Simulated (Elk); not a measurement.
**SrFeO3: moments or none**

Wanted: the moments of SrFeO3 and the energy gained by spin polarisation.

Calculated with Elk 11.2.3 (patched build); PBE with U = 4.50 eV on Fe d; all-electron APW+lo, Dirac cores, scalar-relativistic bands.

**Measured values to reproduce.**

“Neutron diffraction study of spin and charge ordering in SrFeO(3-delta)” (2012, arxiv:1207.0921) reports for SrFeO3, cubic perovskite, by single-crystal neutron diffraction (floating-zone crystal annealed at 5 kbar oxygen, 2 K): moment (ordered Fe4+ moment in helical phase I) 2.96 ± 0.012 μB.

This is a report of a sequence of runs, with most program output left out.

### Step 1. The starting structure

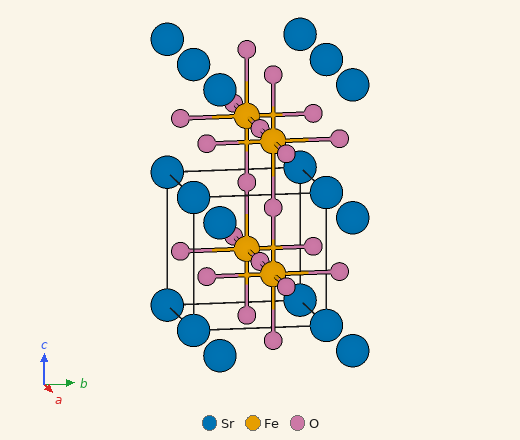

Start, viewed slightly off an axis; strontium blue, iron orange, oxygen pink. 2×1×2 cells are drawn. Some periodic images of atoms are drawn too.

The cell comes from a database of computed structures and need not be the stable phase.

### Step 2. Start 1: ferro +

The parallel start comes first: it fits the smallest cell, keeps the most symmetry and shows whether parallel moments form. A Hubbard term is added for the open shell, at a value in common use.

Moments are seeded by fields in the spheres (the last three columns under atoms), set against the wanted direction and reduced each loop.

Contents of elk.in:

```
tasks
  0
  33
  73

xctype
  20

rgkmax
  7.0

nempty
  12

swidth
  0.000735

reducebf
  0.6

epsengy
  1e-05

maxscl
  100

lmaxi
  3

spinpol
  .true.

sppath
  './'

avec
  7.23540945153 0.00000000000 0.00000000000
  0.00000000000 7.23540945153 0.00000000000
  0.00000000000 0.00000000000 7.23540945153

atoms
  3
  'Sr.in'
  1
  0.0000000000 0.0000000000 0.0000000000   0.000000 0.000000 0.000000
  'Fe.in'
  1
  0.5000000000 0.5000000000 0.5000000000   0.000000 0.000000 -0.400000
  'O.in'
  3
  0.0000000000 0.5000000000 0.5000000000   0.000000 0.000000 0.000000
  0.5000000000 0.0000000000 0.5000000000   0.000000 0.000000 0.000000
  0.5000000000 0.5000000000 0.0000000000   0.000000 0.000000 0.000000

ngridk
  8 8 8

dft+u
  1 1
  2 2 0.165372 0.000000

plot3d
  0 0 0
  1 0 0
  0 1 0
  0 0 1
  20 20 20
```

Started as:

```
$ OMP_NUM_THREADS=2 elk
```

Elapsed: 8.2 min, on 2 threads of Arm Neoverse V2, shared host; peak memory 0.26 GiB; 16 min of CPU time.

Spin moment in the muffin-tin sphere by atom:

| atom | spin moment in the muffin-tin sphere (μB) |
| --- | --- |
| Sr1 | 0.01 |
| Fe2 | 3.69 |
| O3 | 0.05 |
| O4 | 0.05 |
| O5 | 0.05 |

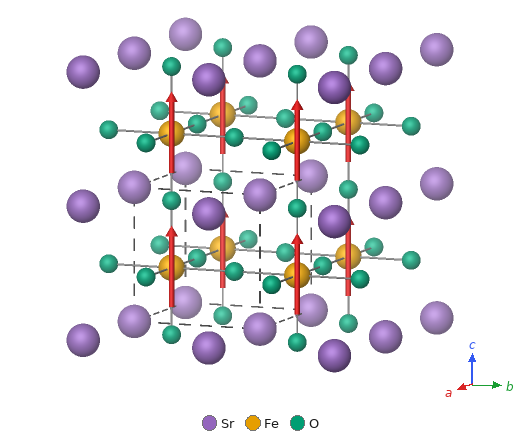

Spin moment in the muffin-tin sphere as arrows, the longest 3.69 μB. Up and down stand for the sign. Arrows give size and sign along the axis of quantisation, drawn up and down the page. 2×2×2 cells are drawn. Some periodic images of atoms are drawn too.

Read from the output:

```
density of states at the Fermi level : 0.2036 states/eV/cell
moment between the spheres           : 0.1365 μB
magnetization                        : 4.000 μB
final state                          : ferromagnetic
```

After 25 cycles the largest moment stands at 3.69 μB.

### Step 3. Order 2, typed as no spin polarisation

A run without seeds gives the energy of the state without moments.

elk.in: that of step 2 with these lines changed.

```diff
@@ -2,4 +2,2 @@
   0
-  33
-  73
 
@@ -17,5 +15,2 @@
 
-reducebf
-  0.6
-
 epsengy
@@ -28,5 +23,2 @@
   3
-
-spinpol
-  .true.
 
@@ -47,3 +39,3 @@
   1
-  0.5000000000 0.5000000000 0.5000000000   0.000000 0.000000 -0.400000
+  0.5000000000 0.5000000000 0.5000000000   0.000000 0.000000 0.000000
   'O.in'
@@ -60,8 +52 @@
   2 2 0.165372 0.000000
-
-plot3d
-  0 0 0
-  1 0 0
-  0 1 0
-  0 0 1
-  20 20 20
```

Started as:

```
$ OMP_NUM_THREADS=2 elk
```

The job ended after 3.6 min (2 threads; peak memory 0.22 GiB; 7.1 min of CPU time).

Read from the output:

- density of states at the Fermi level: 14.33 states/eV/cell
- final state: non-magnetic (no spin polarisation)

It lies 2690 meV a seeded atom over the first start.

### Step 4. The states side by side

These are free energies at a smearing of 0.02 eV, so its entropy term is in the differences. They are divided by the number of seeded atoms, so that cells of unlike size compare.

Orders:

| start | final state | typed order kept | energy over the lowest (meV a seeded atom) | largest sphere moment (μB) | net moment (μB a primitive cell) | DOS at the Fermi level (states/eV a primitive cell) | mesh matched | CPU time (s) |
| --- | --- | --- | --- | --- | --- | --- | --- | --- |
| ferro + | ferromagnetic | yes | 0 | 3.692 | 4 | 0.2036 | yes | 945.8 |
| no spin polarisation | non-magnetic | - | 2690 | 0 | 0 | 14.33 | yes | 425.3 |

### Step 5. Orbital moments

Orbital moments arise only with spin–orbit coupling, and measured moments hold them.

The run goes on from the saved lowest state, with the moments along the z axis of the cell.

elk.in: that of step 3 with these lines changed.

```diff
@@ -1,3 +1,4 @@
 tasks
-  0
+  1
+  15
 
@@ -15,2 +16,5 @@
 
+reducebf
+  0.6
+
 epsengy
@@ -23,2 +27,11 @@
   3
+
+spinpol
+  .true.
+
+spinorb
+  .true.
+
+cmagz
+  .true.
 
@@ -39,3 +52,3 @@
   1
-  0.5000000000 0.5000000000 0.5000000000   0.000000 0.000000 0.000000
+  0.5000000000 0.5000000000 0.5000000000   0.000000 0.000000 -0.000400
   'O.in'
```

Started as:

```
$ OMP_NUM_THREADS=2 elk
```

Elapsed: 23 min, on 2 threads; peak memory 0.32 GiB; 45 min of CPU time.

Spin moment in the muffin-tin sphere by atom:

| atom | spin moment in the muffin-tin sphere (μB) |
| --- | --- |
| Sr1 | 0.01 |
| Fe2 | 3.69 |
| O3 | 0.05 |
| O4 | 0.05 |
| O5 | 0.05 |

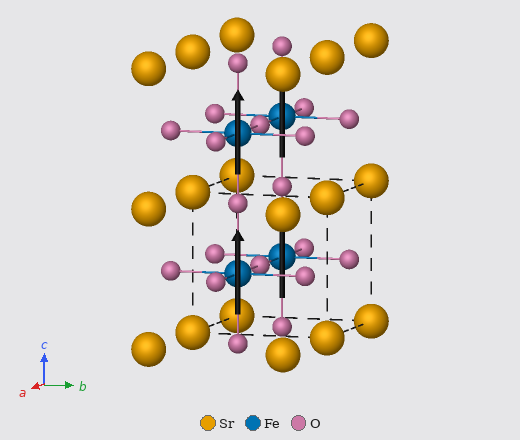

Spin moment in the muffin-tin sphere as arrows, the longest 3.69 μB. Up and down stand for the sign. Arrows give size and sign along the axis of quantisation, drawn up and down the page. 2×1×2 cells are drawn. Some periodic images of atoms are drawn too.

Read from the output:

| Property | Result |
| --- | --- |
| density of states at the Fermi level | 0.2058 states/eV/cell |
| moment between the spheres | 0.1365 μB |
| magnetization | 3.998 μB |
| final state | ferromagnetic |

Orbital moment <L> in the sphere by atom:

| atom | x (μB) | y (μB) | z (μB) | size |
| --- | --- | --- | --- | --- |
| Sr1 | 0.0000 | 0.0000 | 0.0001 | 0.0001 |
| Fe2 | 0.0000 | 0.0000 | 0.0091 | 0.0091 |
| O3 | 0.0000 | 0.0000 | 0.0026 | 0.0026 |
| O4 | 0.0000 | 0.0000 | 0.0026 | 0.0026 |
| O5 | 0.0000 | 0.0000 | -0.0007 | 0.0007 |

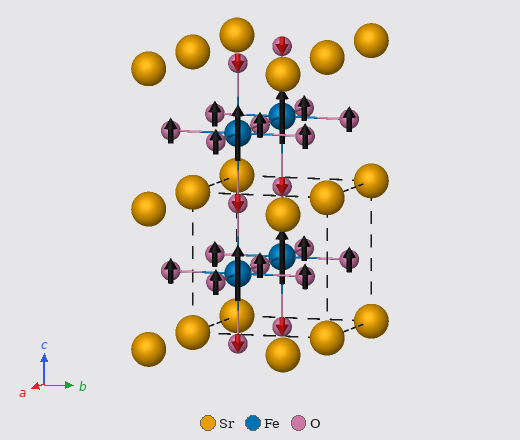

Orbital moment <L> in the sphere as arrows, the longest 0.0091 μB. Each arrow also spans its atom, so small moments look longer than they are. The two directions have two colours. 2×1×2 cells are drawn. Some periodic images of atoms are drawn too.

### Step 6. Results

- lower run: with moments
- largest site moment: 3.69 μB
- run without spin seeds, over the lowest: 2690 meV a seeded atom
- with spin–orbit coupling: largest spin moment and its orbital moment: 3.69 and 0.00908 μB

In words: The crystal holds moments, up to 3.69 μB, and gains 2690 meV a seeded atom by them. Under a U a spinless open shell is left with part-filled orbitals, which the U penalises, so its energy is no clean measure of what the moments gain. The orbital moment is almost quenched. No antiferromagnetic order was tried, so the session says nothing on how the moments order. Computed site moments are spin alone, inside the muffin-tin sphere; measured ones also hold the orbital part and what lies outside the sphere, and fluctuations can lower them. With a GGA and lmaxo under 10 this build's totals carry angular errors that reach some ten meV an atom in oxides, so smaller differences are in doubt. Under a U a part-filled d shell can order its orbitals; no such lower state was searched for, and the cell's symmetry can forbid it.

Calculation against experiment:

| quantity | measured | PBE with U = 4.50 eV on Fe d |
| --- | --- | --- |
| moment (Fe) (μB) | 2.96 | 3.69 (+24.7 %) |

Measured values from arxiv:1207.0921 (2012).

Verdict: The moment is off by +24.7 %. No cell relaxation is part of this session.

[Logs and program files are shortened in this print: banners, set-up blocks, solver, clock and traceback lines can be left out without a mark of their own.]

[Logs are printed without paths, hosts, clocks, repeated set-up lines and the standing remarks that a program may print on its own settings, such as how far it seeks lower states.]

[Hosts, paths, dates, database ids (printed as entryN), source tags and the programs' standing remarks are cut or masked in the printed files.]

[Where a cell is said to come from a database of computed structures, the database is the Materials Project.]
